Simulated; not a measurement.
Run report: SiNH4Br, geometry relaxation

SiNH4Br, computed with RKS PBE0-D4/def2-TZVP.

Figures and captions count atoms from 1; the log counts them from 0 in places.

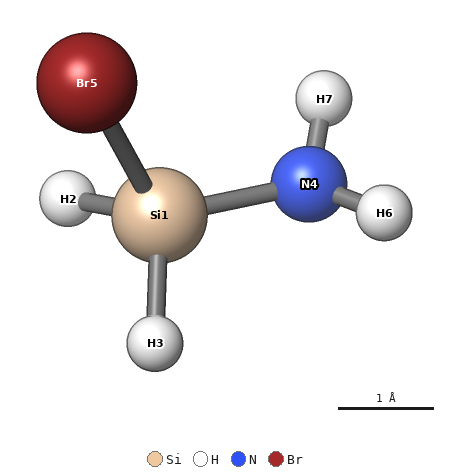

*The input geometry (ball-and-stick view, seen at a tilt; atoms are numbered from 1 in the order of the input).*

Bond lengths as drawn: Br–Si 2.27 Å, H–N 1.01 Å, H–Si 1.48 Å and N–Si 1.69 Å.

## Input file
```yaml
crystal:
  periodic: [false, false, false]
  atoms:
    - {symbol: Si, position_ang: [-1.264501, 0.074657, -0.339861]}
    - {symbol: H, position_ang: [-0.828694, 0.072737, -1.750848]}
    - {symbol: H, position_ang: [-2.730828, -0.031352, -0.184450]}
    - {symbol: N, position_ang: [-0.510300, -1.176825, 0.515060]}
    - {symbol: Br, position_ang: [-0.749247, 2.162443, 0.381197]}
    - {symbol: H, position_ang: [-0.870028, -1.466247, 1.410300]}
    - {symbol: H, position_ang: [0.501388, -1.208275, 0.481826]}
basis:
  gaussian: {orbitals: def2-TZVP}
hamiltonian: {xc: pbe0, dispersion: d4}
relax: {f_tol: 0.005, max_steps: 200}
```

Launch command:
```bash
dft run in.yaml --threads 8 --pin off --events-out ev --progress --plain --max-ram 19148MiB
```

## Output
```
Functional definition: PBE0
  name "PBE0"
  cite "Adamo & Barone, J. Chem. Phys. 110, 6158 (1999) doi:10.1063/1.478522"
  cite "Perdew, Burke & Ernzerhof, Phys. Rev. Lett. 77, 3865 (1996) doi:10.1103/PhysRevLett.77.3865"
  parent pbe
  parameter a = 0.25
  parameter kappa = 0.804
  parameter beta = 0.06672455060314922
  exchange = (1 - a)*pbe_x(kappa = kappa, mu = beta*pi^2/3) + a*exact_x
  correlation = pbe_c(beta = beta)
1012 factors; their error is unknown
mean field evaluation 1: about -79462.7607 eV, gradient 5.6e1 eV
mean field evaluation 2: about -79454.0620 eV, gradient 8.0e1 eV
mean field evaluation 4: about -79468.4730 eV, gradient 2.8e0 eV
mean field evaluation 8: about -79468.4867 eV, gradient 4.6e-2 eV
mean field evaluation 16: about -79468.9560 eV, gradient 3.4e-5 eV
mean field -79468.95602191 eV, -2920.4302678120 hartree, gradient 3.4e-5 eV, S^2 0.000000; 0 other end points of the search recorded, 0 dependent functions left out
the calculation of the forces begins
reference -79468.95604979 eV, -2920.4302688367 hartree; 30, 30 occupied and 110, 110 virtual orbitals, 1012 factors
relax step   1: F+E_penalty+E_count = -79469.07067984 eV  Δ(F+E_penalty+E_count) = +0.000e0 eV  max|allowed force component| = 6.088e-1 eV/Å  Δτ_max = 0.0000 Å  (26 SCF iters, accepted)
these checks for a lower state are left out or cut short: starts, cluster_reference, orbital_swaps, neighbouring_geometries, increment
1012 factors; their error is unknown
mean field -79468.96806319 eV, -2920.4307103210 hartree, gradient 1.8e-5 eV, S^2 0.000000; 0 other end points of the search recorded, 0 dependent functions left out
the calculation of the forces begins
reference -79468.96809110 eV, -2920.4307113466 hartree; 30, 30 occupied and 110, 110 virtual orbitals, 1012 factors
relax step   2: F+E_penalty+E_count = -79469.08284633 eV  Δ(F+E_penalty+E_count) = -1.217e-2 eV  max|allowed force component| = 1.996e-1 eV/Å  Δτ_max = 0.0435 Å  (30 SCF iters, accepted)
these checks for a lower state are left out or cut short: starts, cluster_reference, orbital_swaps, neighbouring_geometries, increment
1012 factors; their error is unknown
mean field -79468.97236557 eV, -2920.4308684307 hartree, gradient 1.8e-5 eV, S^2 0.000000; 0 other end points of the search recorded, 0 dependent functions left out
the calculation of the forces begins
reference -79468.97239351 eV, -2920.4308694572 hartree; 30, 30 occupied and 110, 110 virtual orbitals, 1012 factors
relax step   3: F+E_penalty+E_count = -79469.08706709 eV  Δ(F+E_penalty+E_count) = -4.221e-3 eV  max|allowed force component| = 8.492e-2 eV/Å  Δτ_max = 0.0558 Å  (30 SCF iters, accepted)
these checks for a lower state are left out or cut short: starts, cluster_reference, orbital_swaps, neighbouring_geometries, increment
1012 factors; their error is unknown
mean field evaluation 32: about -79468.4997 eV, gradient 1.0e0 eV
mean field -79468.97308299 eV, -2920.4308947952 hartree, gradient 1.7e-5 eV, S^2 0.000000; 0 other end points of the search recorded, 0 dependent functions left out
the calculation of the forces begins
reference -79468.97311093 eV, -2920.4308958219 hartree; 30, 30 occupied and 110, 110 virtual orbitals, 1012 factors
relax step   4: F+E_penalty+E_count = -79469.08769444 eV  Δ(F+E_penalty+E_count) = -6.273e-4 eV  max|allowed force component| = 6.426e-2 eV/Å  Δτ_max = 0.0206 Å  (30 SCF iters, accepted)
these checks for a lower state are left out or cut short: starts, cluster_reference, orbital_swaps, neighbouring_geometries, increment
1012 factors; their error is unknown
mean field -79468.97320762 eV, -2920.4308993753 hartree, gradient 1.7e-5 eV, S^2 0.000000; 0 other end points of the search recorded, 0 dependent functions left out
the calculation of the forces begins
reference -79468.97323555 eV, -2920.4309004019 hartree; 30, 30 occupied and 110, 110 virtual orbitals, 1012 factors
relax step   5: F+E_penalty+E_count = -79469.08785892 eV  Δ(F+E_penalty+E_count) = -1.645e-4 eV  max|allowed force component| = 1.501e-2 eV/Å  Δτ_max = 0.0060 Å  (31 SCF iters, accepted)
these checks for a lower state are left out or cut short: starts, cluster_reference, orbital_swaps, neighbouring_geometries, increment
1012 factors; their error is unknown
mean field -79468.97323716 eV, -2920.4309004611 hartree, gradient 1.7e-5 eV, S^2 0.000000; 0 other end points of the search recorded, 0 dependent functions left out
the calculation of the forces begins
reference -79468.97326509 eV, -2920.4309014874 hartree; 30, 30 occupied and 110, 110 virtual orbitals, 1012 factors
relax step   6: F+E_penalty+E_count = -79469.08787391 eV  Δ(F+E_penalty+E_count) = -1.500e-5 eV  max|allowed force component| = 1.486e-3 eV/Å  Δτ_max = 0.0029 Å  (32 SCF iters, accepted)
1012 factors; their error is unknown
mean field evaluation 64: about -79468.5021 eV, gradient 5.1e-1 eV
```

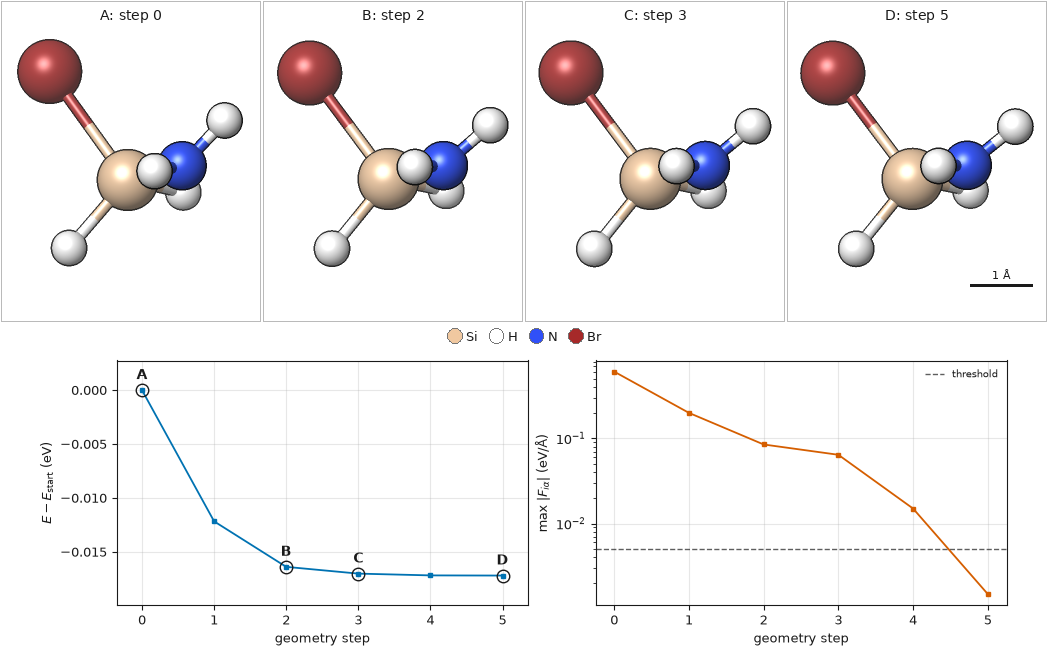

*Frames of the relaxation (ball-and-stick view, seen at a tilt) above the curves, on which the letters mark them (the first geometry is step 0 here and step 1 in the log).*

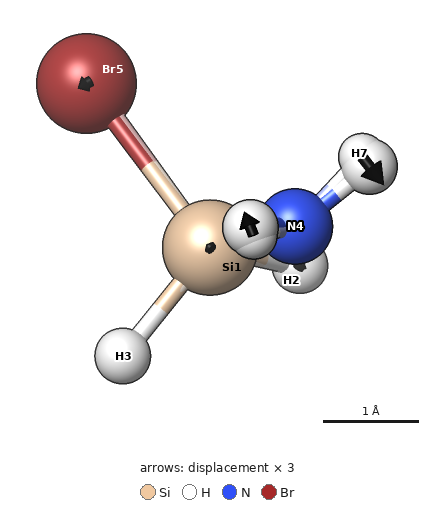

*Start (faint) and end (solid) with the displacements as black arrows, magnified 3 times (ball-and-stick view, seen at a tilt). The two geometries are laid on each other by the best rigid fit.*

The atom that moves furthest after the best rigid fit is H7 (0.13 Å). Largest moves by element: H 0.13 Å, Br 0.06 Å, Si 0.03 Å, N 0.02 Å. Among the contacts that change: Si1–Br5 2.268 → 2.243 Å, Si1–N4 1.693 → 1.702 Å. Among the angles that change: Si1–N4–H7 116.8° → 120.0°. Over 5 geometry steps the energy falls by 0.017 eV. The largest force component goes from 0.61 to 0.0015 eV/Å. (Atoms are counted from 1 in the order of the input.)

```
mean field -79468.97323716 eV, -2920.4309004611 hartree, gradient 1.7e-5 eV, S^2 0.000000; 1 other end points of the search recorded, 0 dependent functions left out
the calculation of the forces begins
reference -79468.97326509 eV, -2920.4309014874 hartree; 30, 30 occupied and 110, 110 virtual orbitals, 1012 factors
Total energy: -79469.08790184 eV, -2920.4351143103 hartree
Atom 0 at    -1.264250     0.104281    -0.336286 Å, force    -0.001110     0.000726    -0.001245 eV/Å
Atom 1 at    -0.793382     0.069081    -1.736794 Å, force    -0.000402    -0.000033     0.001276 eV/Å
Atom 2 at    -2.729195    -0.042775    -0.206965 Å, force     0.001486     0.000138    -0.000229 eV/Å
Atom 3 at    -0.514635    -1.160658     0.520114 Å, force     0.000322    -0.000123     0.000465 eV/Å
Atom 4 at    -0.799585     2.170127     0.402425 Å, force    -0.000153    -0.000613    -0.000105 eV/Å
Atom 5 at    -0.826971    -1.394378     1.449343 Å, force     0.000802     0.000019    -0.000520 eV/Å
Atom 6 at     0.475808    -1.318539     0.421385 Å, force    -0.000945    -0.000114     0.000358 eV/Å
Dipole moment:     0.115529    -0.413066     0.116295 e Å
```

## Trajectory as extended XYZ (Å, eV, eV/Å), 6 frames, from step=1 to step=6
```
7
Properties=species:S:1:pos:R:3:forces:R:3 step=1 energy=-79469.07068
Si   -1.2645    0.0747   -0.3399   -0.1762   0.6088  -0.0238
H    -0.8287    0.0727   -1.7508    0.0302  -0.0681  -0.0015
H    -2.7308   -0.0314   -0.1845    0.0147  -0.0787  -0.0014
N    -0.5103   -1.1768    0.5151    0.2930  -0.0587  -0.0616
Br   -0.7492    2.1624    0.3812   -0.0549  -0.2565  -0.0647
H    -0.8700   -1.4662    1.4103    0.0726   0.0106   0.0304
H     0.5014   -1.2083    0.4818   -0.1795  -0.1574   0.1226
7
Properties=species:S:1:pos:R:3:forces:R:3 step=2 energy=-79469.08285
Si   -1.2647    0.0940   -0.3380   -0.1218   0.1996  -0.0311
H    -0.8196    0.0662   -1.7466    0.0268  -0.0058   0.0025
H    -2.7295   -0.0475   -0.1964    0.0044   0.0059   0.0090
N    -0.5145   -1.1665    0.5160    0.1972  -0.0390  -0.0475
Br   -0.7585    2.1597    0.3956   -0.0371  -0.0747  -0.0309
H    -0.8572   -1.4354    1.4247    0.0499   0.0102   0.0086
H     0.4919   -1.2434    0.4580   -0.1195  -0.0963   0.0893
7
Properties=species:S:1:pos:R:3:forces:R:3 step=3 energy=-79469.08707
Si   -1.2643    0.1036   -0.3373   -0.0269  -0.0849   0.0025
H    -0.7993    0.0710   -1.7403   -0.0056  -0.0088   0.0095
H    -2.7291   -0.0424   -0.1992    0.0083  -0.0015  -0.0125
N    -0.5157   -1.1660    0.5173    0.0645   0.0390  -0.0362
Br   -0.7888    2.1628    0.3960    0.0149   0.0693   0.0286
H    -0.8375   -1.4085    1.4417    0.0178   0.0110  -0.0203
H     0.4825   -1.2933    0.4350   -0.0730  -0.0240   0.0284
7
Properties=species:S:1:pos:R:3:forces:R:3 step=4 energy=-79469.08769
Si   -1.2642    0.1061   -0.3365    0.0059  -0.0643   0.0117
H    -0.7965    0.0670   -1.7382    0.0032   0.0133   0.0054
H    -2.7289   -0.0451   -0.2067    0.0023   0.0140   0.0027
N    -0.5157   -1.1638    0.5179   -0.0151   0.0479  -0.0197
Br   -0.7949    2.1696    0.4038   -0.0026  -0.0016  -0.0025
H    -0.8290   -1.3960    1.4473   -0.0012  -0.0002   0.0016
H     0.4770   -1.3108    0.4256    0.0074  -0.0092   0.0008
7
Properties=species:S:1:pos:R:3:forces:R:3 step=5 energy=-79469.08786
Si   -1.2650    0.1036   -0.3371    0.0137   0.0013   0.0150
H    -0.7944    0.0692   -1.7371    0.0016  -0.0009  -0.0083
H    -2.7295   -0.0429   -0.2073   -0.0067  -0.0014   0.0003
N    -0.5148   -1.1613    0.5195   -0.0024   0.0028  -0.0010
Br   -0.7978    2.1685    0.4033   -0.0029  -0.0012  -0.0023
H    -0.8272   -1.3938    1.4491    0.0001  -0.0002  -0.0021
H     0.4765   -1.3162    0.4229   -0.0034  -0.0002  -0.0015
7
Properties=species:S:1:pos:R:3:forces:R:3 step=6 energy=-79469.08787
Si   -1.2643    0.1043   -0.3363   -0.0011   0.0007  -0.0012
H    -0.7934    0.0691   -1.7368   -0.0004   0.0000   0.0013
H    -2.7292   -0.0428   -0.2070    0.0015   0.0001  -0.0002
N    -0.5146   -1.1607    0.5201    0.0003  -0.0001   0.0005
Br   -0.7996    2.1701    0.4024   -0.0002  -0.0006  -0.0001
H    -0.8270   -1.3944    1.4493    0.0008   0.0000  -0.0005
H     0.4758   -1.3185    0.4214   -0.0009  -0.0001   0.0004
```

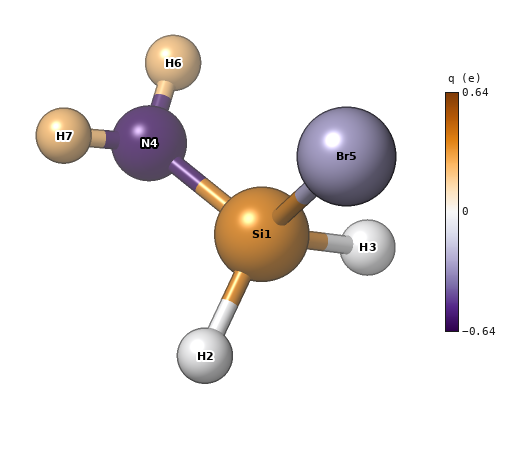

*Mulliken charges, as the colour of each atom (ball-and-stick view, seen at a tilt; atoms are numbered from 1 in the order of the input; Mulliken charges depend strongly on the basis).*

By element: Si +0.40, H −0.01 to +0.25, N −0.61 and Br −0.27 e.

## Key numbers

- outcome: converged
- total energy: −79469.0879 eV
- mean-field energy: −79468.9733 eV
- dispersion energy: −0.1146 eV
- SCF solution under orbital rotations: stable
- largest force (length of the vector) at the end: 0.002 eV/Å
- dipole moment: 2.13 D
- hardware: 8 threads of Intel Xeon, 31 GiB of memory available, shared host
- wall time: 3.4 s (CPU time 21 s)
- peak memory: 0.49 GiB
